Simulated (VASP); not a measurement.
# Band structure of AgI under strain

AgI (space group Fm3̄m, No. 225), a = 6.169 Å. Computed with LDA in VASP (8 × 8 × 8 k-points). Changes of the cell edges count from the unstrained cell. Each panel has its zero at its own valence-band top.

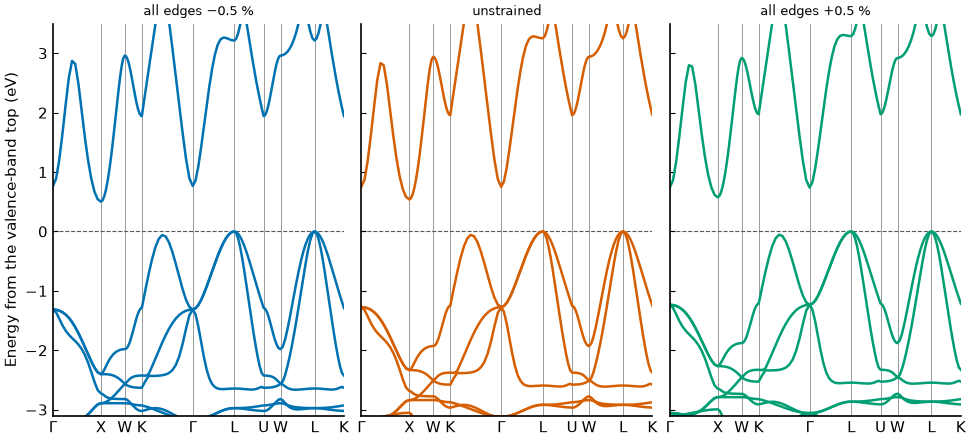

| cell | gap on the path (eV) | smallest vertical gap (eV) | valence top | conduction bottom |
| --- | --- | --- | --- | --- |
| all edges −0.5 % | 0.50 | 2.08 | L | X |
| unstrained | 0.54 | 2.02 | L | X |
| all edges +0.5 % | 0.58 | 1.97 | L | X |

The gap on this path is largest at all edges +0.5 %, 0.58 eV, and smallest at all edges −0.5 %, 0.50 eV. No spin–orbit coupling is included, which for I changes the bands noticeably. The structure is taken as given: this run doesn't tell whether it is the form that the compound takes at room conditions.

Measured cost of the runs behind these results (VASP, SCF and bands, LDA, AgI, 2 atoms, k-mesh 8×8×8, cutoff 400 eV): 3 runs, 10 to 15 s each, on 4 MPI ranks of Intel Xeon 6975P-C (Granite Rapids), shared host.
